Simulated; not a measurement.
## Geometry relaxation, with input and output: ZnH₄OF₂

The run: geometry relaxation of ZnH₄OF₂. Method and program: RKS PBE0-D4/def2-SVP.

The input holds or restrains some coordinates. Figures and captions count atoms from 1; the log counts them from 0 in places.

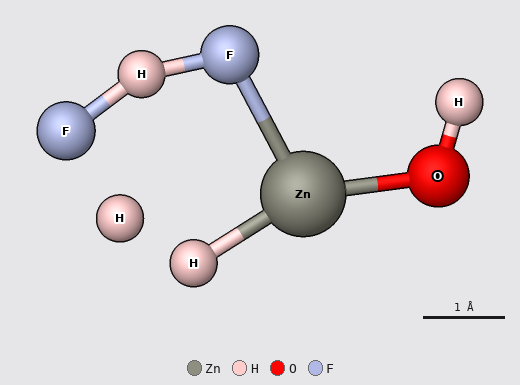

**Figure 1.** The starting structure (ball-and-stick view, seen at a tilt). Sticks mark near contacts. Bond lengths as drawn: F–H 1.13 to 1.17 Å, F–Zn 2.00 Å, H–O 0.96 Å, H–Zn 1.61 Å and O–Zn 1.71 Å.

Input file
```yaml
crystal:
  periodic: [false, false, false]
  atoms:
    - {symbol: Zn, position_ang: [0.247200, -0.797300, 0.403400]}
    - {symbol: H, position_ang: [1.184000, -0.424300, -0.854100]}
    - {symbol: O, position_ang: [-0.250700, -1.751100, 1.738000]}
    - {symbol: H, position_ang: [-0.482100, 1.405500, -0.695200]}
    - {symbol: F, position_ang: [-0.892500, 0.834300, 0.190100]}
    - {symbol: H, position_ang: [0.946800, 0.506700, -1.384600]}
    - {symbol: F, position_ang: [0.251500, 1.596000, -1.587600]}
    - {symbol: H, position_ang: [-1.004100, -1.369900, 2.190100]}
basis:
  gaussian: {orbitals: def2-SVP}
hamiltonian: {xc: pbe0, dispersion: d4}
relax: {f_tol: 0.04, max_steps: 150, escape_saddle: false, constraints: [{distance: [0, 4]}, {distance: [3, 6]}, {distance: [1, 5]}, {distance: [0, 1]}, {distance: [3, 4]}, {distance: [5, 6]}]}
```

Machine: 8 threads of Arm Neoverse V1, 23 GiB of memory available, shared host.

Run as:
```bash
dft run in.yaml --threads 8 --pin off --events-out ev --progress --plain --max-ram 19148MiB
```

What the program printed
```
Functional definition: PBE0
  name "PBE0"
  cite "Adamo & Barone, J. Chem. Phys. 110, 6158 (1999) doi:10.1063/1.478522"
  cite "Perdew, Burke & Ernzerhof, Phys. Rev. Lett. 77, 3865 (1996) doi:10.1103/PhysRevLett.77.3865"
  parent pbe
  parameter a = 0.25
  parameter kappa = 0.804
  parameter beta = 0.06672455060314922
  exchange = (1 - a)*pbe_x(kappa = kappa, mu = beta*pi^2/3) + a*exact_x
  correlation = pbe_c(beta = beta)
968 factors; integrals over basis functions are off by at most 3.3e-4 eV
mean field evaluation 1: about -55930.5624 eV, gradient 6.9e1 eV
mean field evaluation 2: about -55903.6730 eV, gradient 1.3e2 eV
mean field evaluation 4: about -55938.1717 eV, gradient 8.6e0 eV
mean field evaluation 8: about -55938.3552 eV, gradient 8.7e-2 eV
mean field evaluation 16: about -55938.3552 eV, gradient 1.3e-5 eV
mean field -55938.35518894 eV, -2055.6966368146 hartree, gradient 1.3e-5 eV, S^2 0.000000; 0 other end points of the search recorded, 0 dependent functions left out
the calculation of the forces begins
reference -55938.35522292 eV, -2055.6966380632 hartree; 30, 30 occupied and 63, 63 virtual orbitals, 968 factors
relax step   1: F+E_penalty+E_count = -55938.44260025 eV  Δ(F+E_penalty+E_count) = +0.000e0 eV  max|allowed force component| = 1.346e0 eV/Å  Δτ_max = 0.0000 Å  (27 SCF iters, accepted)
  distance Zn 0 - F 4 held at 2.001632 Å   reaction = +5.6194e-1 eV/Å
  distance H 3 - F 6 held at 1.170827 Å   reaction = -4.1908e-2 eV/Å
  distance H 1 - H 5 held at 1.097477 Å   reaction = +1.3004e0 eV/Å
  distance Zn 0 - H 1 held at 1.611840 Å   reaction = +3.3976e-1 eV/Å
  distance H 3 - F 4 held at 1.130687 Å   reaction = +6.6020e-1 eV/Å
  distance H 5 - F 6 held at 1.308138 Å   reaction = +1.8749e0 eV/Å
these checks for a lower state are left out or cut short: starts, cluster_reference, orbital_swaps, neighbouring_geometries, increment
968 factors; integrals over basis functions are off by at most 7.3e-4 eV
mean field -55938.54202983 eV, -2055.7035030906 hartree, gradient 8.1e-6 eV, S^2 0.000000; 0 other end points of the search recorded, 0 dependent functions left out
the calculation of the forces begins
reference -55938.54206374 eV, -2055.7035043367 hartree; 30, 30 occupied and 63, 63 virtual orbitals, 968 factors
relax step   2: F+E_penalty+E_count = -55938.62835418 eV  Δ(F+E_penalty+E_count) = -1.858e-1 eV  max|allowed force component| = 5.617e-1 eV/Å  Δτ_max = 0.1977 Å  (31 SCF iters, accepted)
  distance Zn 0 - F 4 held at 2.001632 Å   reaction = +2.9372e-1 eV/Å
  distance H 3 - F 6 held at 1.170827 Å   reaction = +1.9396e-1 eV/Å
  distance H 1 - H 5 held at 1.097477 Å   reaction = +1.2095e0 eV/Å
  distance Zn 0 - H 1 held at 1.611840 Å   reaction = -3.0057e-1 eV/Å
  distance H 3 - F 4 held at 1.130687 Å   reaction = +5.8540e-1 eV/Å
  distance H 5 - F 6 held at 1.308138 Å   reaction = +1.6337e0 eV/Å
these checks for a lower state are left out or cut short: starts, cluster_reference, orbital_swaps, neighbouring_geometries, increment
968 factors; integrals over basis functions are off by at most 6.8e-4 eV
mean field -55938.58573646 eV, -2055.7051092798 hartree, gradient 2.6e-5 eV, S^2 0.000000; 0 other end points of the search recorded, 0 dependent functions left out
the calculation of the forces begins
reference -55938.58577042 eV, -2055.7051105276 hartree; 30, 30 occupied and 63, 63 virtual orbitals, 968 factors
relax step   3: F+E_penalty+E_count = -55938.67156673 eV  Δ(F+E_penalty+E_count) = -4.321e-2 eV  max|allowed force component| = 1.015e-1 eV/Å  Δτ_max = 0.0770 Å  (31 SCF iters, accepted)
  distance Zn 0 - F 4 held at 2.001632 Å   reaction = +2.0213e-1 eV/Å
  distance H 3 - F 6 held at 1.170827 Å   reaction = +2.0744e-1 eV/Å
  distance H 1 - H 5 held at 1.097477 Å   reaction = +1.2323e0 eV/Å
  distance Zn 0 - H 1 held at 1.611840 Å   reaction = -6.3970e-1 eV/Å
  distance H 3 - F 4 held at 1.130687 Å   reaction = +5.2977e-1 eV/Å
  distance H 5 - F 6 held at 1.308138 Å   reaction = +1.5946e0 eV/Å
these checks for a lower state are left out or cut short: starts, cluster_reference, orbital_swaps, neighbouring_geometries, increment
968 factors; integrals over basis functions are off by at most 6.8e-4 eV
mean field evaluation 32: about -55938.4801 eV, gradient 4.0e0 eV
mean field -55938.59980850 eV, -2055.7056264175 hartree, gradient 2.5e-5 eV, S^2 0.000000; 0 other end points of the search recorded, 0 dependent functions left out
the calculation of the forces begins
reference -55938.59984261 eV, -2055.7056276712 hartree; 30, 30 occupied and 63, 63 virtual orbitals, 968 factors
relax step   4: F+E_penalty+E_count = -55938.68541156 eV  Δ(F+E_penalty+E_count) = -1.384e-2 eV  max|allowed force component| = 2.034e-1 eV/Å  Δτ_max = 0.0821 Å  (31 SCF iters, accepted)
  distance Zn 0 - F 4 held at 2.001632 Å   reaction = +1.8202e-1 eV/Å
  distance H 3 - F 6 held at 1.170827 Å   reaction = +2.4346e-1 eV/Å
  distance H 1 - H 5 held at 1.097477 Å   reaction = +1.2939e0 eV/Å
  distance Zn 0 - H 1 held at 1.611840 Å   reaction = -7.3661e-1 eV/Å
  distance H 3 - F 4 held at 1.130687 Å   reaction = +4.6333e-1 eV/Å
  distance H 5 - F 6 held at 1.308138 Å   reaction = +1.5650e0 eV/Å
these checks for a lower state are left out or cut short: starts, cluster_reference, orbital_swaps, neighbouring_geometries, increment
968 factors; integrals over basis functions are off by at most 6.8e-4 eV
mean field -55938.60062058 eV, -2055.7056562609 hartree, gradient 2.7e-5 eV, S^2 0.000000; 0 other end points of the search recorded, 0 dependent functions left out
the calculation of the forces begins
reference -55938.60065468 eV, -2055.7056575140 hartree; 30, 30 occupied and 63, 63 virtual orbitals, 968 factors
relax step   5: F+E_penalty+E_count = -55938.68618881 eV  Δ(F+E_penalty+E_count) = -7.773e-4 eV  max|allowed force component| = 2.510e-1 eV/Å  Δτ_max = 0.0412 Å  (31 SCF iters, accepted)
  distance Zn 0 - F 4 held at 2.001632 Å   reaction = +2.0489e-1 eV/Å
  distance H 3 - F 6 held at 1.170827 Å   reaction = +2.4444e-1 eV/Å
  distance H 1 - H 5 held at 1.097477 Å   reaction = +1.2981e0 eV/Å
  distance Zn 0 - H 1 held at 1.611840 Å   reaction = -7.3920e-1 eV/Å
  distance H 3 - F 4 held at 1.130687 Å   reaction = +4.6565e-1 eV/Å
  distance H 5 - F 6 held at 1.308138 Å   reaction = +1.5620e0 eV/Å
these checks for a lower state are left out or cut short: starts, cluster_reference, orbital_swaps, neighbouring_geometries, increment
968 factors; integrals over basis functions are off by at most 7.1e-4 eV
mean field -55938.60332370 eV, -2055.7057555986 hartree, gradient 2.6e-5 eV, S^2 0.000000; 0 other end points of the search recorded, 0 dependent functions left out
the calculation of the forces begins
reference -55938.60335791 eV, -2055.7057568561 hartree; 30, 30 occupied and 63, 63 virtual orbitals, 968 factors
relax step   6: F+E_penalty+E_count = -55938.68896199 eV  Δ(F+E_penalty+E_count) = -2.773e-3 eV  max|allowed force component| = 3.227e-2 eV/Å  Δτ_max = 0.0193 Å  (31 SCF iters, accepted)
  distance Zn 0 - F 4 held at 2.001632 Å   reaction = +2.5380e-1 eV/Å
  distance H 3 - F 6 held at 1.170827 Å   reaction = +2.6012e-1 eV/Å
  distance H 1 - H 5 held at 1.097477 Å   reaction = +1.3247e0 eV/Å
  distance Zn 0 - H 1 held at 1.611840 Å   reaction = -6.5024e-1 eV/Å
  distance H 3 - F 4 held at 1.130687 Å   reaction = +4.3995e-1 eV/Å
  distance H 5 - F 6 held at 1.308138 Å   reaction = +1.5636e0 eV/Å
968 factors; integrals over basis functions are off by at most 7.1e-4 eV
mean field evaluation 64: about -55938.6033 eV, gradient 2.0e-2 eV
```

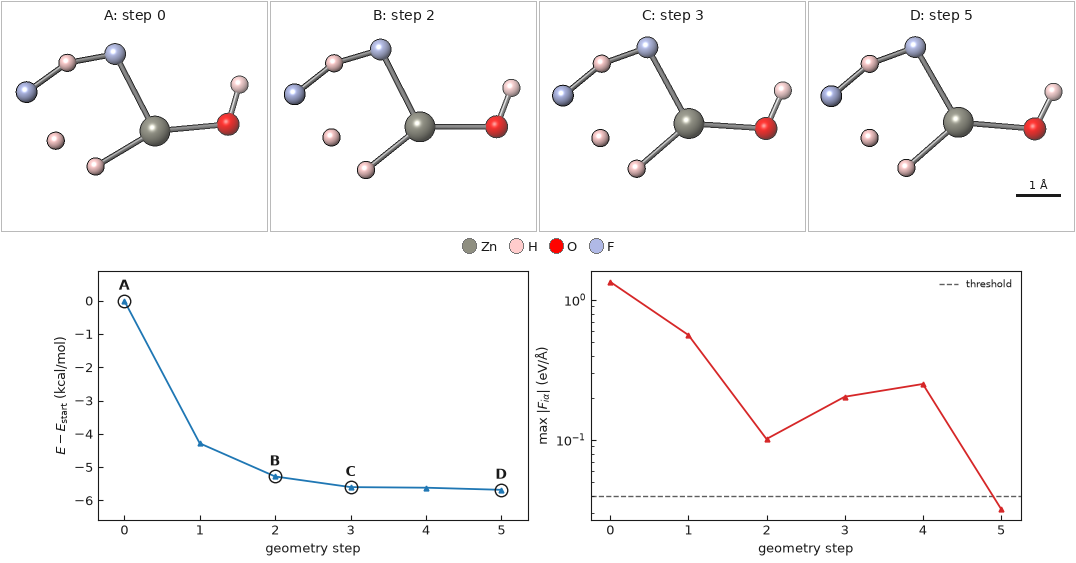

**Figure 2.** Frames of the restrained relaxation (ball-and-stick view, seen on its broad side) above the curves, on which the letters mark them (the first geometry is step 0 here and step 1 in the log).

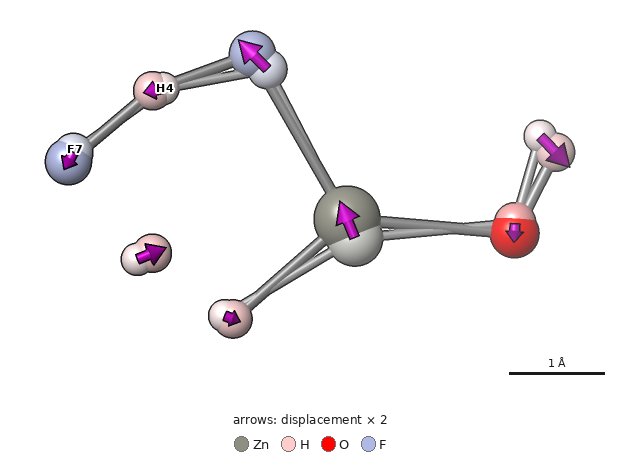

**Figure 3.** Start (faint) and end (solid) with the displacements as pink arrows, magnified 2 times (ball-and-stick view, seen on its broad side). The two geometries are laid on each other by the best rigid fit. Over 5 geometry steps the energy falls by 5.68 kcal/mol. The largest force component goes from 1.3 to 0.032 eV/Å. H8 moves most after the best rigid fit: 0.23 Å. By element the largest moves are H 0.23 Å, F 0.23 Å, Zn 0.22 Å, O 0.11 Å. Distances before and after: Zn1–O3 1.714 → 1.786 Å, O3–H8 0.958 → 0.963 Å. Among the angles that change: H2–Zn1–O3 154.8° → 134.4°, O3–Zn1–F5 111.8° → 124.4°, H2–Zn1–F5 93.4° → 101.2°. (Atoms are counted from 1 in the order of the input.)

```
mean field -55938.60332370 eV, -2055.7057555986 hartree, gradient 2.6e-5 eV, S^2 0.000000; 1 other end points of the search recorded, 0 dependent functions left out
the calculation of the forces begins
reference -55938.60335791 eV, -2055.7057568561 hartree; 30, 30 occupied and 63, 63 virtual orbitals, 968 factors
Total energy: -55938.68899621 eV, -2055.7089040055 hartree
Atom 0 at     0.113804    -0.625875     0.397211 Å, force    -0.568321     0.154845     0.477638 eV/Å
Atom 1 at     1.190827    -0.496872    -0.795017 Å, force     0.017239     1.183988    -1.018047 eV/Å
Atom 2 at    -0.166916    -1.810606     1.704396 Å, force     0.007607     0.013758    -0.031683 eV/Å
Atom 3 at    -0.439834     1.459201    -0.781747 Å, force    -0.044158    -0.134721     0.153826 eV/Å
Atom 4 at    -0.975663     1.029658     0.116492 Å, force     0.350711    -0.051926    -0.316807 eV/Å
Atom 5 at     0.860362     0.445846    -1.249474 Å, force    -0.227164     0.203396     0.061063 eV/Å
Atom 6 at     0.331775     1.571568    -1.655148 Å, force     0.461210    -1.374792     0.682793 eV/Å
Atom 7 at    -0.914254    -1.573019     2.263387 Å, force     0.002876     0.005451    -0.008782 eV/Å
Dipole moment:     0.035662     0.043005    -0.087327 e Å
```

Trajectory as extended XYZ (Å, eV, eV/Å), 6 frames, from step=1 to step=6
```
8
Properties=species:S:1:pos:R:3:forces:R:3 step=1 energy=-55938.44260
Zn    0.2472   -0.7973    0.4034    0.0014   1.4740  -1.2364
H     1.1840   -0.4243   -0.8541    0.4010   0.7838  -1.0615
O    -0.2507   -1.7511    1.7380   -0.1597  -1.3464   1.3110
H    -0.4821    1.4055   -0.6952    0.1811  -0.7511   0.4442
F    -0.8925    0.8343    0.1901   -0.0041   0.4607  -0.3877
H     0.9468    0.5067   -1.3846   -1.2754   0.5327   0.8365
F     0.2515    1.5960   -1.5876    1.0575  -1.2475  -0.0315
H    -1.0041   -1.3699    2.1901   -0.2018   0.0938   0.1253
8
Properties=species:S:1:pos:R:3:forces:R:3 step=2 energy=-55938.62835
Zn    0.2476   -0.7283    0.3620   -0.4552   0.5616  -0.0231
H     1.2543   -0.4829   -0.8727   -0.1647   1.0950  -0.7510
O    -0.2306   -1.7545    1.7051    0.0032  -0.5617   0.4790
H    -0.4731    1.4201   -0.7180   -0.0081  -0.3710   0.3220
F    -0.9182    0.8880    0.1748    0.1245   0.3108  -0.3797
H     0.8284    0.4624   -1.2326   -0.0948   0.3716  -0.2025
F     0.2724    1.5862   -1.6054    0.5998  -1.4371   0.5825
H    -0.9806   -1.3912    2.1869   -0.0047   0.0308  -0.0271
8
Properties=species:S:1:pos:R:3:forces:R:3 step=3 energy=-55938.67157
Zn    0.1982   -0.6784    0.3654   -0.6307   0.1391   0.5292
H     1.2391   -0.4928   -0.8512   -0.1023   1.1375  -0.8497
O    -0.2043   -1.7791    1.7130    0.0460  -0.0631   0.0049
H    -0.4622    1.4316   -0.7366   -0.0523  -0.2498   0.2582
F    -0.9516    0.9472    0.1602    0.2856   0.1328  -0.3972
H     0.8508    0.4540   -1.2479   -0.1877   0.3066  -0.0633
F     0.2930    1.5774   -1.6194    0.5671  -1.3999   0.5918
H    -0.9629   -1.4600    2.2167    0.0744  -0.0032  -0.0739
8
Properties=species:S:1:pos:R:3:forces:R:3 step=4 energy=-55938.68541
Zn    0.1427   -0.6300    0.3887   -0.6292  -0.0256   0.6531
H     1.2072   -0.5000   -0.8147   -0.0093   1.1787  -0.9729
O    -0.1748   -1.8085    1.7087   -0.0348   0.2034  -0.1348
H    -0.4482    1.4455   -0.7643   -0.0646  -0.1256   0.1755
F    -0.9767    1.0099    0.1354    0.3842  -0.0345  -0.3576
H     0.8637    0.4453   -1.2541   -0.2467   0.2264   0.0587
F     0.3183    1.5697   -1.6405    0.4984  -1.3760   0.6402
H    -0.9320   -1.5320    2.2409    0.1020  -0.0468  -0.0620
8
Properties=species:S:1:pos:R:3:forces:R:3 step=5 energy=-55938.68619
Zn    0.1309   -0.6196    0.3910   -0.6517   0.0126   0.6454
H     1.2019   -0.5007   -0.8078    0.0013   1.1778  -0.9842
O    -0.1766   -1.8019    1.7044    0.2152   0.0409  -0.2510
H    -0.4448    1.4522   -0.7733   -0.0677  -0.1217   0.1743
F    -0.9797    1.0245    0.1263    0.3918  -0.0445  -0.3571
H     0.8651    0.4437   -1.2541   -0.2495   0.2225   0.0647
F     0.3255    1.5686   -1.6474    0.4895  -1.3708   0.6464
H    -0.9223   -1.5668    2.2609   -0.1288   0.0832   0.0614
8
Properties=species:S:1:pos:R:3:forces:R:3 step=6 energy=-55938.68896
Zn    0.1138   -0.6259    0.3972   -0.5683   0.1548   0.4776
H     1.1908   -0.4969   -0.7950    0.0172   1.1840  -1.0180
O    -0.1669   -1.8106    1.7044    0.0076   0.0138  -0.0317
H    -0.4398    1.4592   -0.7817   -0.0442  -0.1347   0.1538
F    -0.9757    1.0297    0.1165    0.3507  -0.0519  -0.3168
H     0.8604    0.4458   -1.2495   -0.2272   0.2034   0.0611
F     0.3318    1.5716   -1.6551    0.4612  -1.3748   0.6828
H    -0.9143   -1.5730    2.2634    0.0029   0.0055  -0.0088
```

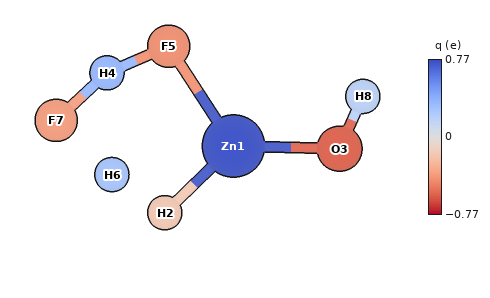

**Figure 4.** Mulliken charges, as the colour of each atom (ball-and-stick view, seen on its broad side; atoms are numbered from 1 in the order of the input; Mulliken charges depend strongly on the basis). By element: Zn +0.73, H −0.16 to +0.34, O −0.57 and F −0.42 to −0.37 e.

Key numbers

```tsv
quantity	value
outcome	converged under the restraints of the input
total energy	−55938.6890 eV
mean-field energy	−55938.6034 eV
dispersion energy	−0.0856 eV
SCF solution under orbital rotations	stable
largest force (length of the vector) at the end, held atoms and coordinates included	1.603 eV/Å
dipole moment	0.50 D
wall time	5.5 s (CPU time 32 s)
peak memory	0.21 GiB
```
